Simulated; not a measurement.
**A scaling study of G0W0 on LiH2N (P-42_1m)**

How does the cost of G0W0 grow with the cell? The test case is LiH2N (P-42_1m).

Calculated with an electronic-structure code; G0W0 on LDA, plane waves, PAW.

## Step 1: The starting structure

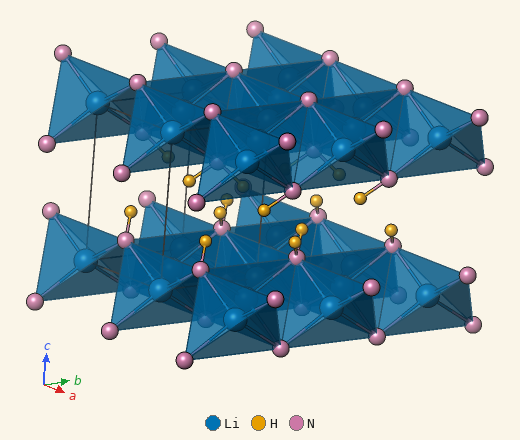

Start, viewed slightly off an axis; lithium blue, hydrogen orange, nitrogen pink. 2×2×1 cells are drawn. Some periodic images of atoms are drawn too.

The cell is the Materials Project's (PBE, PBE+U or r2SCAN) relaxed one; the ions were relaxed with LDA. The default PAW set here is soft_2. Its files were made with PBE.

## Step 2: 8 atoms (1×1×1 cells), 4×4×2 mesh

G0W0 replaces the xc potential by the self-energy, built once from these orbitals. Only a window of levels is corrected, while the sums run over the empty bands that the input names.

File input.yaml:

```yaml
crystal:
  lattice:
    - [3.54962964, 0.0, 0.0]
    - [0.0, 3.54962964, 0.0]
    - [0.0, 0.0, 4.74771775]
  atoms:
    - { symbol: Li, position: [0.5, 0.5, 0.0] }
    - { symbol: Li, position: [0.0, 0.0, 0.0] }
    - { symbol: H, position: [0.1573213838, 0.6573213838, 0.6371198359] }
    - { symbol: H, position: [0.3426786162, 0.1573213838, 0.3628801641] }
    - { symbol: H, position: [0.8426786162, 0.3426786162, 0.6371198359] }
    - { symbol: H, position: [0.6573213838, 0.8426786162, 0.3628801641] }
    - { symbol: "N", position: [0.0, 0.5, 0.778509968] }
    - { symbol: "N", position: [0.5, 0.0, 0.221490032] }
kpoints:
  mp_grid: { grid: [4, 4, 2] }
hamiltonian:
  xc: lda
scf:
  occupations: { method: fixed }
gw:
  n_empty_bands: 63
  ecut_chi: 60.0
  qp_bands: [v1, c1]
  qp_kpoints: band_edges
  screening: { model: contour_deformation }
```

On the command line:

```console
$ dft run input.yaml --threads 16 --pin off --max-ram 36864MiB --backend cpu --events-out ev --progress --plain --runs-dir out
```

Numbers of over 12 decimals in the logs are rounded to 6 here.

Output:

```text
Engine: dft, aarch64-unknown-linux-gnu
Pseudopotentials: kind: paw
Pseudopotential: Li, paw, valence charge 3, recommended cutoff 420 eV (normal), Li.paw
Pseudopotential: H, paw, valence charge 1, recommended cutoff 420 eV (normal), H.paw
Pseudopotential: N, paw, valence charge 5, recommended cutoff 420 eV (normal), N.paw
Functional definition: SPW92
  exchange = slater_x
  correlation = pw_c
Crystal: 8 atoms, lattice volume = 59.821 Å³
Basis set: ecut = 420 eV, 1171 PW (Γ)
Bands: 18, of which v1, the nominal top of the filled ones, is band 10 counted from 1 (9 counted from 0)
Symmetry: 8 space group operations
Space group: P-421m (ITA 113), of the structure as read, at distance tolerance 3.9e-5 Å
k-points: 12 of 32
Non-local potential: Li, projectors of the file, l = 0: 3, l = 1: 2, l = 2: 1
Non-local potential: H, projectors of the file, l = 0: 2, l = 1: 1
Non-local potential: N, projectors of the file, l = 0: 2, l = 1: 2, l = 2: 1
PAW form: soft (Blöchl's): semilocal exchange-correlation on the pseudo side does not see the compensation charge
PAW frozen core: N, regenerated for the run's functional, and the local potential with it (the file was generated under x = pbe(κ = 0.804, μ = 0.219515), c = pbe(β = 0.066725))
PAW one-centre angular grid: Li, 110 points (default); XC on 64 Gauss nodes
PAW one-centre angular grid: H, 110 points (default); XC on 64 Gauss nodes
PAW one-centre angular grid: N, 110 points (default); XC on 64 Gauss nodes
Initial density: superposition of atomic densities (neutral atoms: chi_scale 0, normalization atom), corrected by the library's trained network
Initial wavefunctions: pseudopotential atomic-orbital guess
Functional: x = slater, c = lda
SCF iter   1: F=—  HF=-1217.861106 eV  |F-HF|=—  |Δ(HF+E_count)|=         —  Δρ=1.16e-2  dr2=5.07e-2  ethr=1.77e-3  ⟨swp⟩=5.0  Hψ=891  notcnv=0  defer=64
preconditioner: auto → none  [insulator: Δε(μ)=3.216 eV  Ē_g=14.987 eV  n_scr=14 (ndim 8)  ℏωp=19.2 eV  f_vac=0.013  ε∞_Penn≈2.6]
SCF iter   2: F=—  HF=-1217.839345 eV  |F-HF|=—  |Δ(HF+E_count)|=   2.18e-2  Δρ=5.79e-3  dr2=8.65e-3  ethr=2.54e-4  ⟨swp⟩=2.8  Hψ=447  notcnv=0  defer=71
SCF iter   3: F=—  HF=-1217.835677 eV  |F-HF|=—  |Δ(HF+E_count)|=   3.67e-3  Δρ=2.19e-3  dr2=3.08e-3  ethr=4.32e-5  ⟨swp⟩=2.0  Hψ=300  notcnv=0  defer=71
SCF iter   4: F=—  HF=-1217.834691 eV  |F-HF|=—  |Δ(HF+E_count)|=   9.86e-4  Δρ=1.66e-4  dr2=7.29e-6  ethr=1.54e-5  ⟨swp⟩=2.8  Hψ=310  notcnv=0  defer=71
SCF iter   5: F=—  HF=-1217.834689 eV  |F-HF|=—  |Δ(HF+E_count)|=   1.21e-6  Δρ=5.57e-5  dr2=7.66e-7  ethr=3.65e-8  ⟨swp⟩=2.0  Hψ=260  notcnv=0  defer=37
SCF iter   6: F=-1217.834689 eV  HF=-1217.834689 eV  |F-HF|=2.16e-9  |Δ(HF+E_count)|=   2.52e-7  Δρ=7.44e-6  dr2=1.33e-8  ethr=5.00e-10  ⟨swp⟩=7.2  Hψ=963  notcnv=0
SCF 1 converged in 6 iterations: F = -1217.834689 eV  dr2 = 1.33e-8
[...]
NSCF: frozen V_eff on 12 k-points
G₀W₀ screening: q 1/12
[... further progress lines ...]
SCF converged after 6 iterations
Free energy (F): -1217.834689 eV
Harris-Foulkes:  -1217.834689 eV  (|F-HF|=2.16e-9)
Internal energy: -1217.834689 eV  (E = F + TS)
E sigma→0 (E₀):  -1217.834689 eV
Fermi energy:    1.048471 eV
--- Per-component energies (eV) ---
  E_band       = -241.850459
  E_kinetic    = 362.694192
  E_local      = -908.917186  (includes V_loc(G=0)·N_el)
  E_nonlocal   = 34.846997
  E_hartree    = 281.020512
  E_xc         = -175.618998
  E_vxc        = -226.007991  (∫ρ·V_xc dr)
  E_paw        = -276.003486  (= ΣΔE_a)
  E_vpaw       = -66.503784  (= ΣTr[D̂ρ^β])
  E_aug_tail   = -0.004885  (compensation charges beyond the density's cutoff)
  E_ewald      = -536.011924
  E_core_change = 0.160088  (= ΣΔE_core)
  E_smearing   = -0.000000  (= −TS)
  E_closure    = 0.000000  (closes the sum)
  Σ components = -1217.834689   (vs F -1217.834689, Δ=0.00e0)
--- Band table (eV; the first three rows and the last of 12) ---
  k-point 0: bands = [... 6 lower, -2.6262, -0.4386, 1.0485, 1.0485, 4.3417, 6.1142, 10.2306, 10.2306, ... 4 higher]
  k-point 1: bands = [... 6 lower, -1.9283, -1.7081, 0.8760, 0.8760, 5.3481, 7.8431, 9.7461, 10.7435, ... 4 higher]
  k-point 2: bands = [... 6 lower, -2.3971, -0.8972, 0.5035, 0.7497, 5.4957, 7.2838, 9.1848, 10.6642, ... 4 higher]
  k-point 11: bands = [... 6 lower, -2.1110, -2.1110, -0.0698, -0.0698, 7.6602, 7.6602, 9.1248, 9.1248, ... 4 higher]
--- G₀W₀: contour deformation, 6 samples at zero and on the imaginary axis and 1 off it, 32 q-points, 63 empty bands' worth ---
  eigenvalues of the whole cell's RPA ε∞ on this k-mesh (on a slab, of 1 + 4πα/V) = 2.7917, 2.9718, 2.9718; static W/v taken at q = 0 is 0.346732
  bands read: the sum over 73 bands ends inside a degenerate multiplet in 7 slots, whose members it reads at an even weight; the widest, k=1: bands 73 to 74 (counted from 1) at 1/2 each
  gw.qp_kpoints: band_edges: 8 of 12 stored k-points solved, in 1 pass; an edge of the gap read off the rows below is read off those points alone
    valence top: of the k-points left out ik 6 came nearest to being solved in a further pass, in band 10 (counted from 1, as in the quasiparticle table): it holds the edge there only if its correction is more favourable than any solved in that band by at least 0.507 eV; those differ by 0.263 eV
    conduction bottom: of the k-points left out ik 6 came nearest to being solved in a further pass, in band 11 (counted from 1, as in the quasiparticle table): it holds the edge there only if its correction is more favourable than any solved in that band by at least 1.472 eV; those differ by 0.482 eV
    ik  band        ε_KS         Σx   Σc(E_QP)       V_xc       Z   E_QP_lin       E_QP  E_QP is
     0    10      1.0485   -20.9299     3.5142   -16.5966  0.7756     0.2188     0.2294  root
     0    11      4.3417    -6.4256    -3.4978   -11.1714  0.8298     5.6075     5.5896  root
     1    10      0.8760   -20.5579     3.5251   -16.1686  0.7740    -0.0006     0.0118  root
     1    11      5.3481    -6.8831    -3.4941   -11.9222  0.8219     6.9241     6.8931  root
     2    10      0.7497   -20.5297     3.5011   -16.1416  0.7747    -0.1503    -0.1372  root
     2    11      5.4957    -7.2244    -3.4939   -12.1466  0.8191     6.9517     6.9240  root
     3    10      0.8831   -20.8835     3.5427   -16.4785  0.7748     0.0087     0.0208  root
     3    11      5.9658    -6.6567    -3.6675   -11.9043  0.8190     7.5815     7.5458  root
     5    10      0.7671   -20.8496     3.5649   -16.4080  0.7741    -0.1223    -0.1095  root
     5    11      7.2460    -6.0609    -3.8770   -11.4853  0.8164     8.8326     8.7934  root
     7    10      0.7379   -20.8298     3.5500   -16.3976  0.7745    -0.1571    -0.1442  root
     7    11      6.6504    -6.6444    -3.7904   -12.0748  0.8140     8.3332     8.2904  root
    10    10      0.0780   -19.9939     3.6296   -15.3261  0.7678    -0.9812    -0.9601  root
    10    11      5.8921    -4.0442    -3.5532    -8.7551  0.8361     7.0659     7.0497  root
    11    10     -0.0698   -19.8393     3.6575   -15.0992  0.7655    -1.1767    -1.1523  root
    11    11      7.6602    -5.3112    -3.6630   -10.3989  0.8192     9.1166     9.0849  root
```

The job ended after 1.4 s (16 threads of Arm Neoverse V2, shared host; peak memory 0.56 GiB; 13 s of CPU time).

The column dr2 measures how far the density is from self-consistency, as an energy; F and HF (Harris–Foulkes) agree once it is small.

Numbers from this step:

```
bands summed                                 : 73
RPA ε∞ on this mesh (eigenvalues)            : 2.792, 2.972, 2.972
plane waves in the screening matrix          : 65
q-points in the mesh                         : 32
G0W0 gap on the mesh                         : 5.360 eV
k of the valence top                         : 0, 0, 0
k of the conduction bottom                   : 0, 0, 0
starting gap on the mesh                     : 3.293 eV
Z at the valence top                         : 0.7756
Z at the conduction bottom                   : 0.8298
least direct G0W0 gap on the computed points : 5.360 eV
```

The gap on the mesh goes from 3.29 eV to 5.36 eV, a correction of +2.07 eV. Between the two edge states, bare exchange in place of the xc potential would open the gap by 9.08 eV, and correlation takes back 7.01 eV.

## Step 3: No symmetry, 4×4×2 mesh

Changes to input.yaml since step 2:

```diff
@@ -14,2 +14,3 @@
     - { symbol: "N", position: [0.5, 0.0, 0.221490032] }
+  symmetry: { detect: false }
 kpoints:
```

Output:

```text
[...]
Crystal: 8 atoms, lattice volume = 59.821 Å³
Basis set: ecut = 420 eV, 1171 PW (Γ)
Bands: 18, of which v1, the nominal top of the filled ones, is band 10 counted from 1 (9 counted from 0)
Symmetry: 1 space group operations
k-points: 20 of 32 (time reversal used)
[...]
3    11      5.9658    -6.6567    -3.6675   -11.9043  0.8190     7.5815     7.5458  root
[...]
18    10      0.0782   -19.9937     3.6296   -15.3260  0.7678    -0.9810    -0.9599  root
    18    11      5.8921    -4.0443    -3.5532    -8.7551  0.8361     7.0659     7.0497  root
    19    10     -0.0696   -19.8391     3.6575   -15.0991  0.7655    -1.1765    -1.1521  root
    19    11      7.6602    -5.3112    -3.6630   -10.3989  0.8192     9.1166     9.0848  root
[key lines of the parts left out:]
SCF converged after 6 iterations
Free energy (F): -1217.834689 eV
Fermi energy:    1.048668 eV
```

It took 2.6 s on 16 threads; peak memory 0.68 GiB.

Numbers from this step:

```yaml
bands_summed: 73
rpa_eps_infinity_on_this_mesh_eigenvalues: 2.792, 2.972, 2.972
plane_waves_in_the_screening_matrix: 65
g0w0_gap_on_the_mesh: 5.360 eV
k_of_the_valence_top: 0, 0, 0
k_of_the_conduction_bottom: 0, 0, 0
starting_gap_on_the_mesh: 3.293 eV
least_direct_g0w0_gap_on_the_computed_points: 5.360 eV
```

Against the run with 4×4×2 mesh, 63 empty bands, screening to 60 eV, the gap moves by −0.0003 eV.

## Step 4: 1 thread, 4×4×2 mesh

Changes to input.yaml since step 3:

```diff
@@ -14,3 +14,2 @@
     - { symbol: "N", position: [0.5, 0.0, 0.221490032] }
-  symmetry: { detect: false }
 kpoints:
```

On the command line:

```console
$ dft run input.yaml --threads 1 --pin off --max-ram 36864MiB --backend cpu --events-out ev --progress --plain --runs-dir out
```

Output:

```text
[...]
Crystal: 8 atoms, lattice volume = 59.821 Å³
Basis set: ecut = 420 eV, 1171 PW (Γ)
Bands: 18, of which v1, the nominal top of the filled ones, is band 10 counted from 1 (9 counted from 0)
Symmetry: 8 space group operations
[...]
k-points: 12 of 32
[...]
3    11      5.9658    -6.6567    -3.6675   -11.9043  0.8190     7.5815     7.5458  root
[...]
10    10      0.0780   -19.9939     3.6296   -15.3261  0.7678    -0.9812    -0.9601  root
    10    11      5.8921    -4.0442    -3.5532    -8.7551  0.8361     7.0659     7.0497  root
    11    10     -0.0698   -19.8393     3.6575   -15.0992  0.7655    -1.1767    -1.1523  root
    11    11      7.6602    -5.3112    -3.6630   -10.3989  0.8192     9.1166     9.0849  root
[key lines of the parts left out:]
SCF converged after 6 iterations
Free energy (F): -1217.834689 eV
Fermi energy:    1.048471 eV
```

It took 8.5 s on 1 thread; peak memory 0.28 GiB.

(Unchanged from step 3.)

Against the run with 4×4×2 mesh, 63 empty bands, screening to 60 eV, the gap moves by +0.000 eV.

## Step 5: 2 threads, 4×4×2 mesh

input.yaml is that of step 4.

On the command line:

```console
$ dft run input.yaml --threads 2 --pin off --max-ram 36864MiB --backend cpu --events-out ev --progress --plain --runs-dir out
```

Output:

```text
[...]
Crystal: 8 atoms, lattice volume = 59.821 Å³
Basis set: ecut = 420 eV, 1171 PW (Γ)
Bands: 18, of which v1, the nominal top of the filled ones, is band 10 counted from 1 (9 counted from 0)
Symmetry: 8 space group operations
[...]
k-points: 12 of 32
[...]
3    11      5.9658    -6.6567    -3.6675   -11.9043  0.8190     7.5815     7.5458  root
[...]
10    10      0.0780   -19.9939     3.6296   -15.3261  0.7678    -0.9812    -0.9601  root
    10    11      5.8921    -4.0442    -3.5532    -8.7551  0.8361     7.0659     7.0497  root
    11    10     -0.0698   -19.8393     3.6575   -15.0992  0.7655    -1.1767    -1.1523  root
    11    11      7.6602    -5.3112    -3.6630   -10.3989  0.8192     9.1166     9.0849  root
[key lines of the parts left out:]
SCF converged after 6 iterations
Free energy (F): -1217.834689 eV
Fermi energy:    1.048471 eV
```

Run time: 5 s. Hardware: 2 threads; peak memory 0.3 GiB; 9.1 s of CPU time.

(Unchanged from step 3.)

Against the run with 4×4×2 mesh, 63 empty bands, screening to 60 eV, the gap moves by +0.000 eV.

## Step 6: 4 threads, 4×4×2 mesh

input.yaml is that of step 5.

On the command line:

```console
$ dft run input.yaml --threads 4 --pin off --max-ram 36864MiB --backend cpu --events-out ev --progress --plain --runs-dir out
```

Output:

```text
[...]
Crystal: 8 atoms, lattice volume = 59.821 Å³
Basis set: ecut = 420 eV, 1171 PW (Γ)
Bands: 18, of which v1, the nominal top of the filled ones, is band 10 counted from 1 (9 counted from 0)
Symmetry: 8 space group operations
[...]
k-points: 12 of 32
[...]
3    11      5.9658    -6.6567    -3.6675   -11.9043  0.8190     7.5815     7.5458  root
[...]
10    10      0.0780   -19.9939     3.6296   -15.3261  0.7678    -0.9812    -0.9601  root
    10    11      5.8921    -4.0442    -3.5532    -8.7551  0.8361     7.0659     7.0497  root
    11    10     -0.0698   -19.8393     3.6575   -15.0992  0.7655    -1.1767    -1.1523  root
    11    11      7.6602    -5.3112    -3.6630   -10.3989  0.8192     9.1166     9.0849  root
[key lines of the parts left out:]
SCF converged after 6 iterations
Free energy (F): -1217.834689 eV
Fermi energy:    1.048471 eV
```

It took 2.6 s on 4 threads; peak memory 0.35 GiB.

(Unchanged from step 3.)

Against the run with 4×4×2 mesh, 63 empty bands, screening to 60 eV, the gap moves by +0.000 eV.

## Step 7: 8 threads, 4×4×2 mesh

input.yaml is that of step 6.

On the command line:

```console
$ dft run input.yaml --threads 8 --pin off --max-ram 36864MiB --backend cpu --events-out ev --progress --plain --runs-dir out
```

Output:

```text
[...]
Crystal: 8 atoms, lattice volume = 59.821 Å³
Basis set: ecut = 420 eV, 1171 PW (Γ)
Bands: 18, of which v1, the nominal top of the filled ones, is band 10 counted from 1 (9 counted from 0)
Symmetry: 8 space group operations
[...]
k-points: 12 of 32
[...]
3    11      5.9658    -6.6567    -3.6675   -11.9043  0.8190     7.5815     7.5458  root
[...]
10    10      0.0780   -19.9939     3.6296   -15.3261  0.7678    -0.9812    -0.9601  root
    10    11      5.8921    -4.0442    -3.5532    -8.7551  0.8361     7.0659     7.0497  root
    11    10     -0.0698   -19.8393     3.6575   -15.0992  0.7655    -1.1767    -1.1523  root
    11    11      7.6602    -5.3112    -3.6630   -10.3989  0.8192     9.1166     9.0849  root
[key lines of the parts left out:]
SCF converged after 6 iterations
Free energy (F): -1217.834689 eV
Fermi energy:    1.048471 eV
```

The job ended after 1.7 s (8 threads; peak memory 0.45 GiB; 10 s of CPU time).

(Unchanged from step 3.)

Against the run with 4×4×2 mesh, 63 empty bands, screening to 60 eV, the gap moves by +0.000 eV.

## Step 8: 16 atoms (2×1×1 cells), 2×4×2 mesh

File input.yaml:

```yaml
crystal:
  lattice:
    - [7.09925928, 0.0, 0.0]
    - [0.0, 3.54962964, 0.0]
    - [0.0, 0.0, 4.74771775]
  atoms:
    - { symbol: Li, position: [0.25, 0.5, 0.0] }
    - { symbol: Li, position: [0.0, 0.0, 0.0] }
    - { symbol: H, position: [0.0786606919, 0.6573213838, 0.6371198359] }
    - { symbol: H, position: [0.1713393081, 0.1573213838, 0.3628801641] }
    - { symbol: H, position: [0.4213393081, 0.3426786162, 0.6371198359] }
    - { symbol: H, position: [0.3286606919, 0.8426786162, 0.3628801641] }
    - { symbol: "N", position: [0.0, 0.5, 0.778509968] }
    - { symbol: "N", position: [0.25, 0.0, 0.221490032] }
    - { symbol: Li, position: [0.75, 0.5, 0.0] }
    - { symbol: Li, position: [0.5, 0.0, 0.0] }
    - { symbol: H, position: [0.5786606919, 0.6573213838, 0.6371198359] }
    - { symbol: H, position: [0.6713393081, 0.1573213838, 0.3628801641] }
    - { symbol: H, position: [0.9213393081, 0.3426786162, 0.6371198359] }
    - { symbol: H, position: [0.8286606919, 0.8426786162, 0.3628801641] }
    - { symbol: "N", position: [0.5, 0.5, 0.778509968] }
    - { symbol: "N", position: [0.75, 0.0, 0.221490032] }
kpoints:
  mp_grid: { grid: [2, 4, 2] }
hamiltonian:
  xc: lda
scf:
  occupations: { method: fixed }
gw:
  n_empty_bands: 126
  ecut_chi: 60.0
  qp_bands: [v1, c1]
  qp_kpoints: band_edges
  screening: { model: contour_deformation }
```

On the command line:

```console
$ dft run input.yaml --threads 16 --pin off --max-ram 36864MiB --backend cpu --events-out ev --progress --plain --runs-dir out
```

Output:

```text
[...]
Crystal: 16 atoms, lattice volume = 119.641 Å³
Basis set: ecut = 420 eV, 2319 PW (Γ)
Bands: 36, of which v1, the nominal top of the filled ones, is band 20 counted from 1 (19 counted from 0)
Symmetry: 8 space group operations
[...]
k-points: 12 of 16
[...]
3    21      5.9658    -6.6567    -3.6674   -11.9042  0.8190     7.5817     7.5460  root
[...]
7    20      0.8831   -20.8835     3.5426   -16.4785  0.7748     0.0086     0.0207  root
     7    21      5.9658    -6.6567    -3.6673   -11.9042  0.8190     7.5818     7.5461  root
     9    20      0.7379   -20.8298     3.5500   -16.3976  0.7745    -0.1571    -0.1442  root
     9    21      6.6504    -6.6444    -3.7902   -12.0748  0.8140     8.3334     8.2906  root
[key lines of the parts left out:]
SCF converged after 6 iterations
Free energy (F): -2435.669378 eV
Fermi energy:    1.048463 eV
```

Run time: 4.8 s. Hardware: 16 threads; peak memory 1.6 GiB; 59 s of CPU time.

Numbers from this step:

```
bands summed                                 : 146
RPA ε∞ on this mesh (eigenvalues)            : 2.792, 2.972, 2.972
plane waves in the screening matrix          : 129
G0W0 gap on the mesh                         : 5.361 eV
k of the valence top                         : 0, 0, 0
k of the conduction bottom                   : 0, 0, 0
starting gap on the mesh                     : 3.293 eV
least direct G0W0 gap on the computed points : 5.361 eV
```

The gap on the mesh goes from 3.29 eV to 5.36 eV, a correction of +2.07 eV. Between the two edge states, bare exchange in place of the xc potential would open the gap by 9.08 eV, and correlation takes back 7.01 eV.

(Part 1 of 3 ends here.)

[Paths, hosts, dates, memory and timing lines, banners, echoed tables and standing remarks are left out of the program output.]

[Logs are printed without paths, hosts, clocks, repeated set-up lines and the standing remarks that a program may print on its own settings, such as how far it seeks lower states.]

[Runs of the session that timed out or met a known fault of the program may be left out.]

[Cells called generated may have been cut or substituted from an entry of the Crystallography Open Database or the Materials Project.]

[Hosts, paths, dates, database ids (printed as entryN), source tags and the programs' standing remarks are cut or masked in the printed files.]
